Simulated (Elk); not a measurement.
# Li₂O: reflectivity and absorption

Li₂O in the cubic space group Fm3̄m, a = 4.610 Å. The response was computed with PBE in Elk, from independent transitions between the bands, on a mesh of 15 × 15 × 15 k-points, with Lorentzian lines of 0.30 eV full width, widened afterwards by a Gaussian of 0.47 eV to dampen the ripples of the k-mesh. The curves follow from the dielectric function.

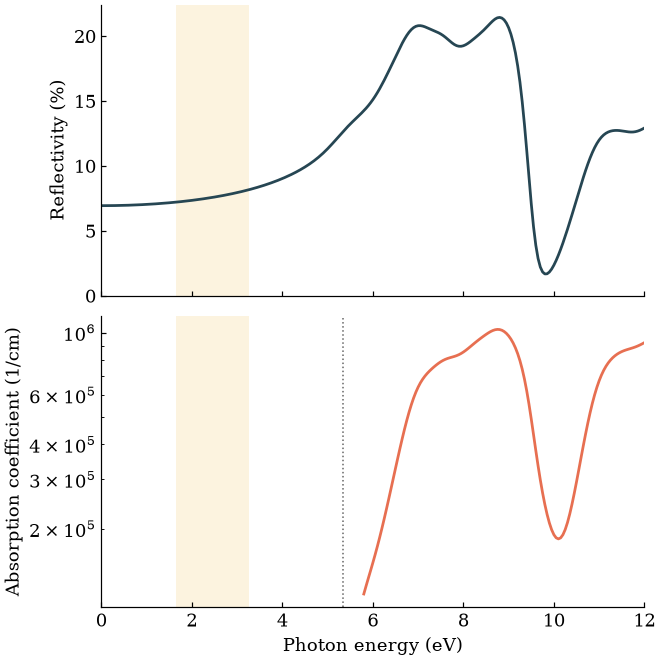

At normal incidence a surface in air reflects 7.3 % of light of 2.0 eV. The dotted line marks the smallest vertical gap on the mesh, 5.33 eV. The absorption curve is drawn from 5.8 eV on, since nearer the gap the width of the lines shapes it. At 6.5 eV the coefficient is 330000 per cm, so the intensity falls to 1/e within 30.5 nm. Visible light is shaded. All of it lies below the calculated gap, so a perfect crystal would be colourless at this level.

Small bumps, above all near the onset, can be left over from the k-mesh. No excitons are included, and in a crystal with so wide a gap they dominate the measured onset. Local fields are left out too. The smallest gap of all, 5.01 eV on the mesh, is indirect; the weak absorption that sets in there needs phonons and is missing here. PBE as a rule gives too small gaps, so direct absorption probably starts at a higher energy in the real crystal.

Wall times in the study that this comes from, which may hold more runs than are used here (Elk, PBE, LAPW, Li2O, 3 atoms, k-mesh 15×15×15):

| run | hardware | wall time |
| --- | --- | --- |
| SCF | 4 threads of Arm Neoverse N1, overloaded host | 53 s |
| independent-particle spectrum | 4 threads of Arm Neoverse N1, shared host | 9.9 s |

Each time is that of one step. Some steps read the files of earlier runs, which need not all be listed here.
